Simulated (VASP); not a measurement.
**A VASP study of Bismuth (r2SCAN): structure first, properties next**

What structure and properties does r2SCAN give Bismuth, and how near are they to the measured ones? The steps: relaxing cell and atoms (r2SCAN), second relaxation, single point with fields (r2SCAN), bands along the symmetry lines (r2SCAN), density of states (r2SCAN), vibrations at Γ (r2SCAN) and band structure (r2SCAN + SOC). The start is a cell from a database of measured crystal structures.

Method: r2SCAN; plane waves and PAW (Bi_d), in the first sound run; inputs show where later runs differ, in VASP 6.6.1.

**What experiment says.**

“Exceptional electronic transport and quantum oscillations in thin bismuth crystals grown inside van der Waals materials” (2022, arxiv:2211.07681) quotes from earlier work for Bi, rhombohedral (A7) (bulk bismuth, earlier work): Raman mode (Eg) 71 cm⁻¹ [rounded literature value for bulk bismuth]; Raman mode (A1g) 98 cm⁻¹ [rounded literature value for bulk bismuth].

Report form: the programs' logs are mostly left out.

**1. Set-up**

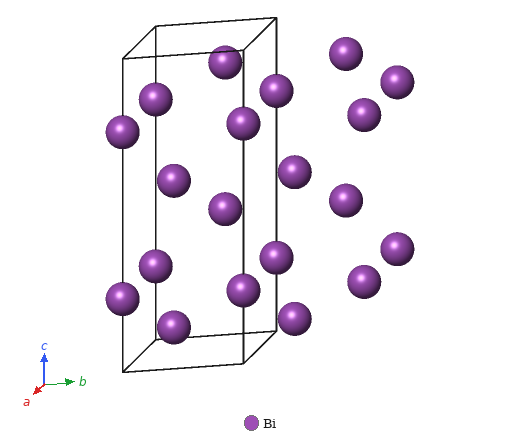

Start, viewed slightly off an axis; bismuth purple. 1×2×1 cells are drawn. This picture shows the conventional cell, with its axes. Some periodic images of atoms are drawn too.

Structure file:

```cif
data_structure
_symmetry_space_group_name_H-M 'R-3m:H'
_symmetry_Int_Tables_number 166
_cell_length_a 4.5460
_cell_length_b 4.5460
_cell_length_c 11.8620
_cell_angle_alpha 90.000
_cell_angle_beta 90.000
_cell_angle_gamma 120.000
_cell_volume 212.30
loop_
_atom_site_label
_atom_site_type_symbol
_atom_site_symmetry_multiplicity
_atom_site_Wyckoff_symbol
_atom_site_fract_x
_atom_site_fract_y
_atom_site_fract_z
_atom_site_occupancy
Bi1 Bi 6 c 0.33333 0.66667 0.90056 1
```

**2. Relaxing cell and atoms (r2SCAN)**

The start need not lie at this functional's minimum. ISIF = 3 frees volume, shape and positions, and EDIFFG sets the threshold on forces and stress at which the search stops. r2SCAN adds the kinetic-energy density, costs more than a GGA and is run with LASPH.

INCAR

```
SYSTEM = Bi
PREC = Accurate
ENCUT = 400
EDIFF = 1E-06
NELM = 100
ISMEAR = 1
SIGMA = 0.2
LREAL = .FALSE.
ALGO = Normal
METAGGA = R2SCAN
LASPH = .TRUE.
NBANDS = 21
LORBIT = 11
LWAVE = .FALSE.
LCHARG = .FALSE.
KPAR = 2
IBRION = 2
NSW = 60
ISIF = 3
EDIFFG = -0.01
```

POSCAR

```
Bi
1.0
    2.2730000000      1.3123171619      3.9540000000
   -2.2730000000      1.3123171619      3.9540000000
    0.0000000000     -2.6246343237      3.9540000000
Bi
2
Direct
    0.2338900000      0.2338900000      0.2338900000
    0.7661100000      0.7661100000      0.7661100000
```

KPOINTS

```
Automatic mesh
0
Gamma
7 7 7
0 0 0
```

Potentials, in the order of the species: Bi_d (PBE family, release 64).

The run is started by

```
$ mpirun -np 2 vasp_std
```

Run time: 14 min. Hardware: 2 MPI ranks of AMD EPYC 7R43, shared host; peak memory 0.34 GiB.

This mesh shows a gap, but another run on the same cell finds none, so it misses the points where the bands meet. The PAW data sets were made with PBE, which is usual practice but a small mismatch for other functionals. The run keeps the 12 symmetry operations of its start, so it cannot find a distortion of lower symmetry.

Relaxation path:

| step | energy less that of the first step (eV) | largest force (eV/Å) | pressure (GPa) | volume (Å³) |
| --- | --- | --- | --- | --- |
| 1 | 0.0000 | 0.0036 | 0.71 | 70.77 |
| 2 | -0.0017 | 0.1105 | -0.42 | 72.38 |
| 3 | -0.0023 | 0.0738 | -0.03 | 71.81 |
| 4 | -0.0031 | 0.0579 | -0.02 | 71.92 |
| 5 | -0.0044 | 0.0087 | 0.01 | 72.28 |
| 6 | -0.0045 | 0.0110 | 0.03 | 72.42 |
| 7 | -0.0045 | 0.0140 | 0.05 | 72.43 |
| 8 | -0.0045 | 0.0197 | 0.07 | 72.46 |
| 9 | -0.0044 | 0.0125 | -0.16 | 72.80 |
| 10 | -0.0045 | 0.0087 | -0.01 | 72.57 |

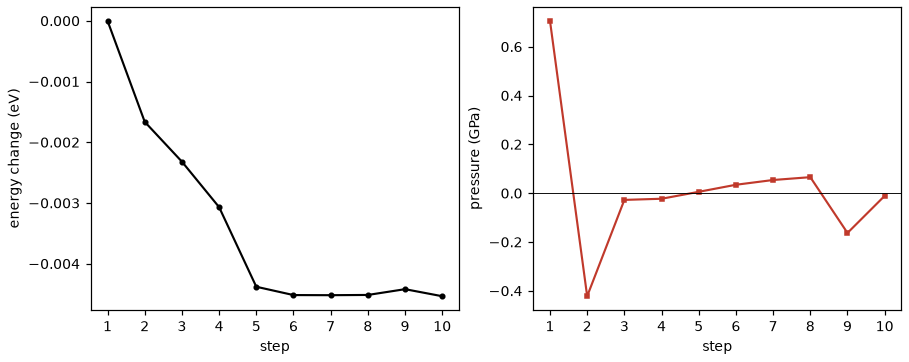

Energy and pressure along the relaxation.

| conventional cell, symmetrised | before | after | change |
| --- | --- | --- | --- |
| a (Å) | 4.546 | 4.549 | +0.1 % |
| b (Å) | 4.546 | 4.549 | +0.1 % |
| c (Å) | 11.862 | 12.146 | +2.4 % |
| volume (Å³/atom) | 35.38 | 36.28 | +2.5 % |

The atoms that moved most (Å, as changes of fractional coordinates times the final cell):

| atom | dx | dy | dz | length |
| --- | --- | --- | --- | --- |
| Bi1 | 0.000 | 0.000 | -0.019 | 0.019 |
| Bi2 | 0.000 | 0.000 | 0.019 | 0.019 |

The relaxed structure:

```
Bi
1.0
     2.27466    1.31328    4.04867
    -2.27466    1.31328    4.04867
     0.00000   -2.62655    4.04867
Bi
2
Direct
  0.23233 0.23233 0.23233
  0.76767 0.76767 0.76767
```

This step gave:

* electrons: 30
* bands: 21
* irreducible k-points: 44
* symmetry operations: 12
* free energy (TOTEN): -117.0177 eV
* energy at zero smearing: -117.0178 eV
* Fermi energy: 5.921 eV
* pressure: -0.01080 GPa
* SCF cycles over all ionic steps: 72

It ends with a largest force of 0.009 eV/Å and a pressure of -0.01 GPa. The volume lies +2.5 % from that of the database's start.

**3. Second relaxation**

The basis stayed that of the start cell while the cell moved. A rerun from the cell reached resets it; the error of the finite cutoff stays.

INCAR is that of step 2.

POSCAR

```
Bi
1.0
    2.2746609087      1.3132760880      4.0486720060
   -2.2746609087      1.3132760880      4.0486720060
    0.0000000000     -2.6265521759      4.0486720060
Bi
2
Direct
    0.2323331293      0.2323331293      0.2323331293
    0.7676668707      0.7676668707      0.7676668707
```

KPOINTS is that of step 2.

The run is started by

```
$ mpirun -np 2 vasp_std
```

Elapsed: 3.2 min, on 2 MPI ranks; peak memory 0.34 GiB; 6.4 min of CPU time.

Little changed from the start: no atom moved by 0.005 Å and no cell edge by 0.1 %.

This step gave:

- free energy (TOTEN): -117.0191 eV
- energy at zero smearing: -117.0193 eV
- Fermi energy: 5.913 eV
- pressure: -0.004479 GPa
- SCF cycles over all ionic steps: 18

It ends with a largest force of 0.004 eV/Å and a pressure of 0.00 GPa. The volume moved by only 0.09 %, so the volume is settled.

**4. Single point with fields (r2SCAN)**

The relaxed cell gets a fresh self-consistent run, on a basis set for its own volume, to fix the density and to check the remaining stress.

INCAR, as its differences from that of step 3:

```diff
@@ -14,7 +14,5 @@
 LWAVE = .FALSE.
-LCHARG = .FALSE.
-KPAR = 2
-IBRION = 2
-NSW = 60
-ISIF = 3
-EDIFFG = -0.01
+LCHARG = .TRUE.
+ISIF = 2
+LELF = .TRUE.
+LVHAR = .TRUE.
```

POSCAR

```
Bi
1.0
    2.2746709244      1.3132818706      4.0522236096
   -2.2746709244      1.3132818706      4.0522236096
    0.0000000000     -2.6265637410      4.0522236096
Bi
2
Direct
    0.2323662335      0.2323662335      0.2323662335
    0.7676337665      0.7676337665      0.7676337665
```

KPOINTS is that of step 3.

The run is started by

```
$ mpirun -np 2 vasp_std
```

It took 2.1 min on 2 MPI ranks; peak memory 0.26 GiB.

Numbers from this step:

| Property | Result |
| --- | --- |
| SCF cycles | 13 |
| bands | 22 |
| free energy (TOTEN) | -117.0192 eV |
| pressure | -0.01465 GPa |

Valence electrons inside each PAW sphere by angular momentum. Sphere charges, by row:

| atom | s (e) | p (e) | d (e) | tot (e) |
| --- | --- | --- | --- | --- |
| Bi1 | 1.491 | 1.375 | 9.898 | 12.76 |
| Bi2 | 1.491 | 1.375 | 9.898 | 12.76 |

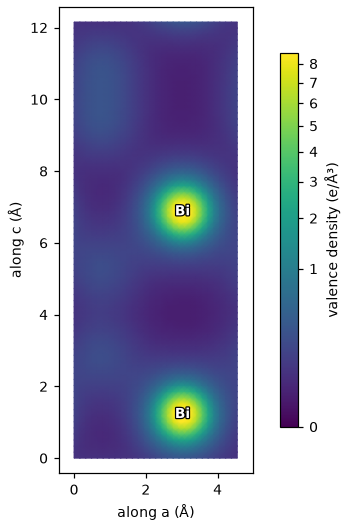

Valence density in the ac plane of the conventional cell at fractional y = 0.333, with atoms of Bi within 0.2 Å of it. It is the smooth field of the valence electrons, not physical close to the nuclei. The colour scale is stretched toward low values.

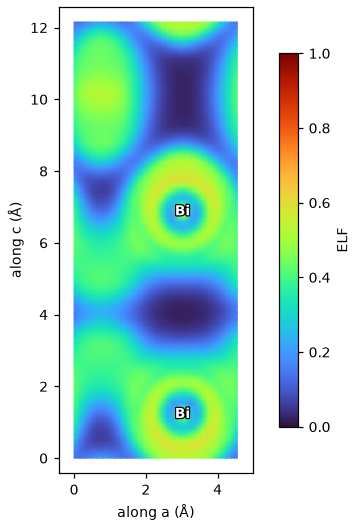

ELF in the ac plane of the conventional cell at fractional y = 0.333, with atoms of Bi within 0.2 Å of it. It is the smooth field of the valence electrons, not physical close to the nuclei.

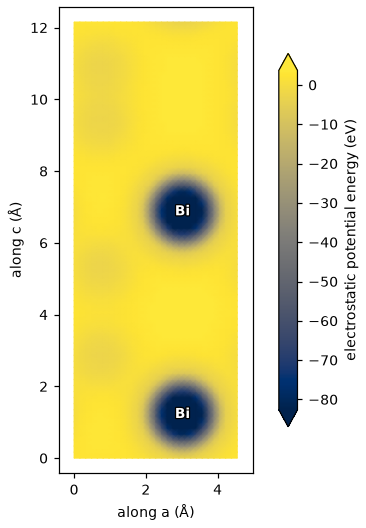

Electrostatic potential energy in the ac plane of the conventional cell at fractional y = 0.333, with atoms of Bi within 0.2 Å of it. With pseudopotentials it is smooth inside the atoms' cores, unlike the true potential.

In this run the pressure is -0.01 GPa, small enough to go on.

**5. Bands along the symmetry lines (r2SCAN)**

Levels along the symmetry lines show where the bands peak and cross; KPOINTS_OPT computes them in the converged potential.

INCAR

```
SYSTEM = Bi
PREC = Accurate
ENCUT = 400
EDIFF = 1E-06
NELM = 100
ISMEAR = 1
SIGMA = 0.2
LREAL = .FALSE.
ALGO = Normal
METAGGA = R2SCAN
LASPH = .TRUE.
NBANDS = 27
LORBIT = 11
LWAVE = .FALSE.
LCHARG = .FALSE.
KPAR = 2
```

POSCAR is that of step 4.

KPOINTS is that of step 4.

KPOINTS_OPT

```
Line mode
16
Line-mode
Reciprocal
  0.00000000   0.00000000   0.00000000 GAMMA
  0.50000000   0.00000000   0.00000000 L

  0.50000000   0.00000000   0.00000000 L
  0.50000000   0.23668920  -0.23668920 B1

  0.76331080   0.50000000   0.23668920 B
  0.50000000   0.50000000   0.50000000 Z

  0.50000000   0.50000000   0.50000000 Z
  0.00000000   0.00000000   0.00000000 GAMMA

  0.00000000   0.00000000   0.00000000 GAMMA
  0.36834460   0.00000000  -0.36834460 X

  0.63165540   0.36834460   0.00000000 Q
  0.50000000   0.50000000   0.00000000 F

  0.50000000   0.50000000   0.00000000 F
  0.63165540   0.63165540   0.23668920 P1

  0.63165540   0.63165540   0.23668920 P1
  0.50000000   0.50000000   0.50000000 Z

  0.50000000   0.00000000   0.00000000 L
  0.76331080   0.36834460   0.36834460 P
```

The run is started by

```
$ mpirun -np 2 vasp_std
```

Wall time 8.7 min (2 MPI ranks); peak memory 0.34 GiB; 17 min of CPU time.

The k-mesh is coarse for a metal. Spin-orbit coupling is off here; with elements this heavy it splits and shifts levels by tenths of an eV or more.

This step gave:

- bands: 27
- pressure: -0.001074 GPa
- metallic: yes

The electronic bands at the labelled points (eV, zero at the Fermi level; # counts the bands kept):

| point | #1 | #2 | #3 | #4 | #5 | #6 | #7 | #8 |
| --- | --- | --- | --- | --- | --- | --- | --- | --- |
| Γ | -7.75 | -1.66 | -1.28 | -1.28 | 2.41 | 2.97 | 2.97 | 6.13 |
| L | -10.83 | -1.63 | -1.41 | -0.32 | -0.11 | 0.67 | 1.25 | 7.78 |
| B1 | -10.56 | -4.16 | -4.02 | -0.65 | 0.96 | 5.15 | 5.17 | 6.29 |
| jump to B | -10.56 | -4.16 | -4.02 | -0.65 | 0.96 | 5.15 | 5.17 | 6.29 |
| Z | -10.13 | -0.81 | -0.71 | -0.71 | 0.87 | 0.87 | 0.93 | 7.25 |
| Γ | -7.75 | -1.66 | -1.28 | -1.28 | 2.41 | 2.97 | 2.97 | 6.13 |
| X | -10.62 | -4.42 | -2.56 | -2.55 | 2.97 | 3.12 | 5.20 | 5.92 |
| jump to Q | -10.62 | -4.42 | -2.56 | -2.55 | 2.97 | 3.12 | 5.20 | 5.92 |
| F | -9.84 | -4.72 | -3.12 | -2.95 | 2.56 | 4.96 | 5.71 | 6.79 |
| P1 | -10.24 | -4.50 | -2.53 | -2.42 | 2.76 | 3.60 | 5.05 | 5.97 |
| Z | -10.13 | -0.81 | -0.71 | -0.71 | 0.87 | 0.87 | 0.93 | 7.25 |
| jump to L | -10.83 | -1.63 | -1.41 | -0.32 | -0.11 | 0.67 | 1.25 | 7.78 |
| P | -10.24 | -4.50 | -2.53 | -2.42 | 2.76 | 3.60 | 5.05 | 5.97 |

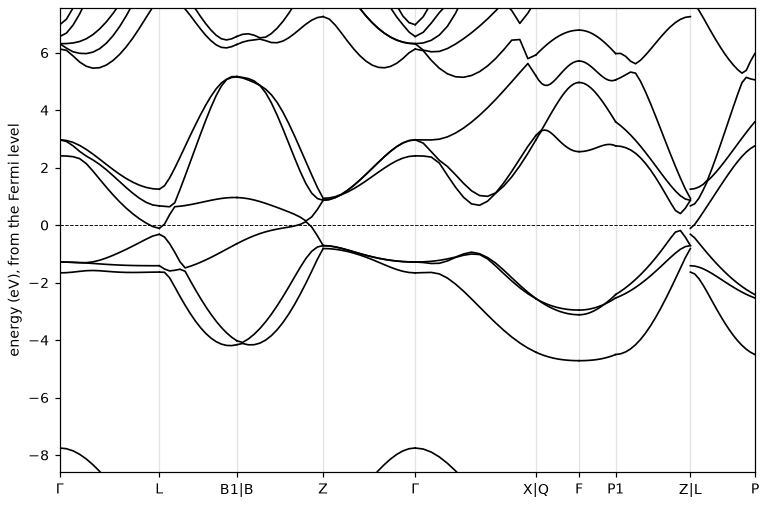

Electronic bands along the path.

There is no gap at this level.

**6. Density of states (r2SCAN)**

Here the states are counted by energy and projected on the atoms. The mesh is finer than in the run before.

INCAR, as its differences from that of step 5:

```diff
@@ -5,3 +5,3 @@
 NELM = 100
-ISMEAR = 1
+ISMEAR = -5
 SIGMA = 0.2
@@ -16 +16,2 @@
 KPAR = 2
+NEDOS = 2001
```

POSCAR is that of step 5.

KPOINTS

```
Automatic mesh
0
Gamma
11 11 11
0 0 0
```

The run is started by

```
$ mpirun -np 2 vasp_std
```

The job ended after 9.5 min (2 MPI ranks; peak memory 0.48 GiB; 19 min of CPU time).

With tetrahedra the forces and stress of a metal are not exact derivatives of the energy.

Numbers from this step:

```
irreducible k-points   : 146
free energy (TOTEN)    : -117.0033 eV
Fermi energy           : 5.927 eV
pressure               : 0.1214 GPa
DOS at the Fermi level : 0.002893 states/eV/cell
```

The density of states has structure finer than the step of the table below, so its rows give means over 1 eV, whole bins alone (the curve runs from -12.0 to 6.92 eV). Peaks (eV: height): total -11.6: 1.99, -1.8: 1.92, 2.7: 2.04, 5.4: 1.95; Bi p -1.4: 0.899, 1.1: 0.765, 2.7: 0.823, 3.4: 0.699; Bi s -11.6: 1.37, -10.1: 1.36; Bi d 2.7: 0.106, 4.0: 0.0675, 5.3: 0.148, 6.1: 0.129.

States under -12.0 eV and over 6.9 eV are left out. Density of states against energy, zero at the Fermi level; means over each step; values in states/eV/cell:

| energy (eV) | total | Bi p | Bi s | Bi d |
| --- | --- | --- | --- | --- |
| -11 | 0.571 | 0.0127 | 0.401 | 0.00347 |
| -10 | 1.21 | 0.0281 | 0.884 | 0.00698 |
| -9 | 0.388 | 0.00953 | 0.300 | 0.00121 |
| -8 | 0.0766 | 0.00129 | 0.0633 | 1.6e-6 |
| -7 | 0 | 0 | 0 | 0 |
| -6 | 0 | 0 | 0 | 0 |
| -5 | 0.0735 | 0.0282 | 9.6e-4 | 1.3e-4 |
| -4 | 0.904 | 0.363 | 0.0104 | 0.00595 |
| -3 | 1.58 | 0.683 | 0.0268 | 0.0156 |
| -2 | 1.82 | 0.833 | 0.0473 | 0.0242 |
| -1 | 1.43 | 0.677 | 0.0589 | 0.0230 |
| 0 | 0.242 | 0.105 | 0.0173 | 0.00463 |
| 1 | 1.31 | 0.540 | 0.0803 | 0.0369 |
| 2 | 1.34 | 0.600 | 0.0488 | 0.0463 |
| 3 | 1.45 | 0.668 | 0.0287 | 0.0607 |
| 4 | 1.17 | 0.567 | 0.0189 | 0.0511 |
| 5 | 1.34 | 0.422 | 0.0136 | 0.0931 |
| 6 | 1.28 | 0.289 | 0.00859 | 0.113 |

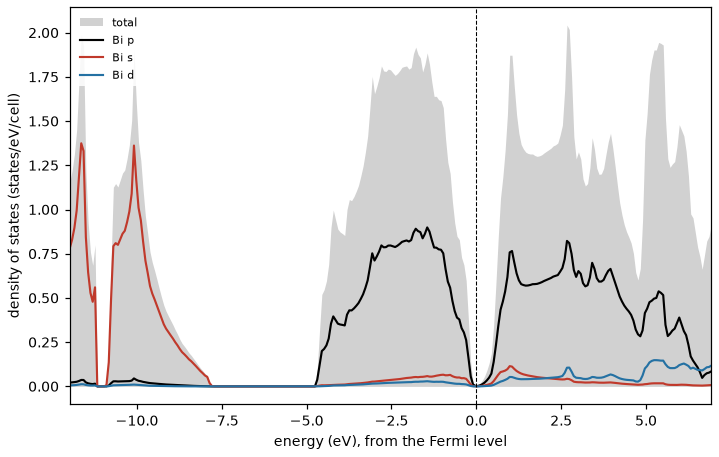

Density of states against energy.

The finer mesh and the other smearing move the Fermi level by +0.01 eV from the 7×7×7 run, a small shift, which tests the Fermi level alone. Of the states within 0.3 eV of the Fermi level, the largest shares in the PAW spheres are Bi p 43 % and Bi s 7 %. The rest lies in smaller channels or between the spheres.

**7. Vibrations at Γ (r2SCAN)**

Zone-centre modes test whether the atoms sit at a minimum within this cell. IBRION = 6 takes the force constants from differences of forces between displaced cells, so the forces must be tight.

INCAR

```
SYSTEM = Bi
PREC = Accurate
ENCUT = 400
EDIFF = 1E-08
NELM = 100
ISMEAR = 1
SIGMA = 0.2
LREAL = .FALSE.
ALGO = Normal
METAGGA = R2SCAN
LASPH = .TRUE.
NBANDS = 21
LORBIT = 11
LWAVE = .FALSE.
LCHARG = .FALSE.
KPAR = 2
IBRION = 6
NFREE = 2
POTIM = 0.015
ISIF = 2
NSW = 1
```

POSCAR is that of step 6.

KPOINTS

```
Automatic mesh
0
Gamma
10 10 10
0 0 0
```

The run is started by

```
$ mpirun -np 2 vasp_std
```

Elapsed: 46 min, on 2 MPI ranks; peak memory 1.4 GiB.

The last energy, forces, stress and levels in OUTCAR belong to the last displaced cell, not to the cell of POSCAR.

This step gave:

- bands: 21
- irreducible k-points: 116
- pressure of the cell: 0.07935 GPa
- largest force of the cell: 0.01544 eV/Å

Modes at Γ:

| mode | frequency (cm⁻¹) | symmetry |
| --- | --- | --- |
| 1 | 0.0 | acoustic |
| 2 | 0.0 | acoustic |
| 3 | 0.0 | acoustic |
| 4 | 83.2 | Eg |
| 5 | 83.2 | Eg |
| 6 | 112.8 | A1g |

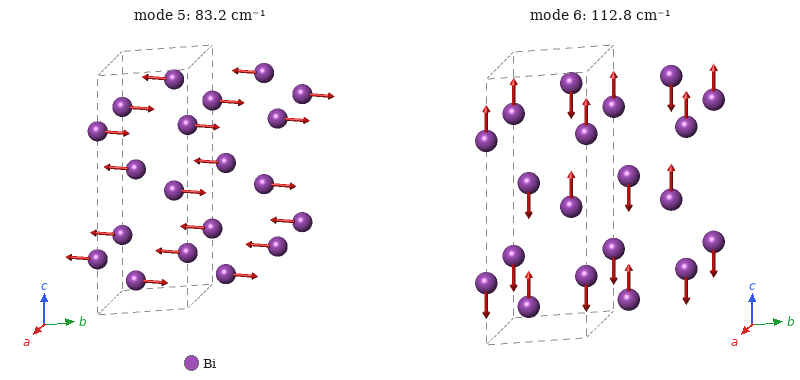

Displacement patterns of modes 5 and 6 at Γ; arrows are exaggerated. 1×2×1 conventional cells are drawn. Some periodic images of atoms are drawn too.

The three acoustic modes come out at zero, and all others are real. By the characters of their eigenvectors the optical modes sort into (cm⁻¹) Raman active: Eg 83, A1g 113. With a centre of inversion no mode is active in both.

(Continued in part 2 of 2.)

[Lines on the potential files, build, host, timing and source positions are cut from VASP's logs without a mark.]

[Logs are printed without paths, hosts, clocks, repeated set-up lines and the standing remarks that a program may print on its own settings, such as how far it seeks lower states.]

[Hosts, paths, dates, database ids (printed as entryN), source tags and the programs' standing remarks are cut or masked in the printed files.]

[A measured line is paired with the nearest computed mode of its activity, which favours agreement.]

[In band tables of VASP the shares of atoms and orbitals are scaled to a sum of 1 inside the atoms' spheres.]
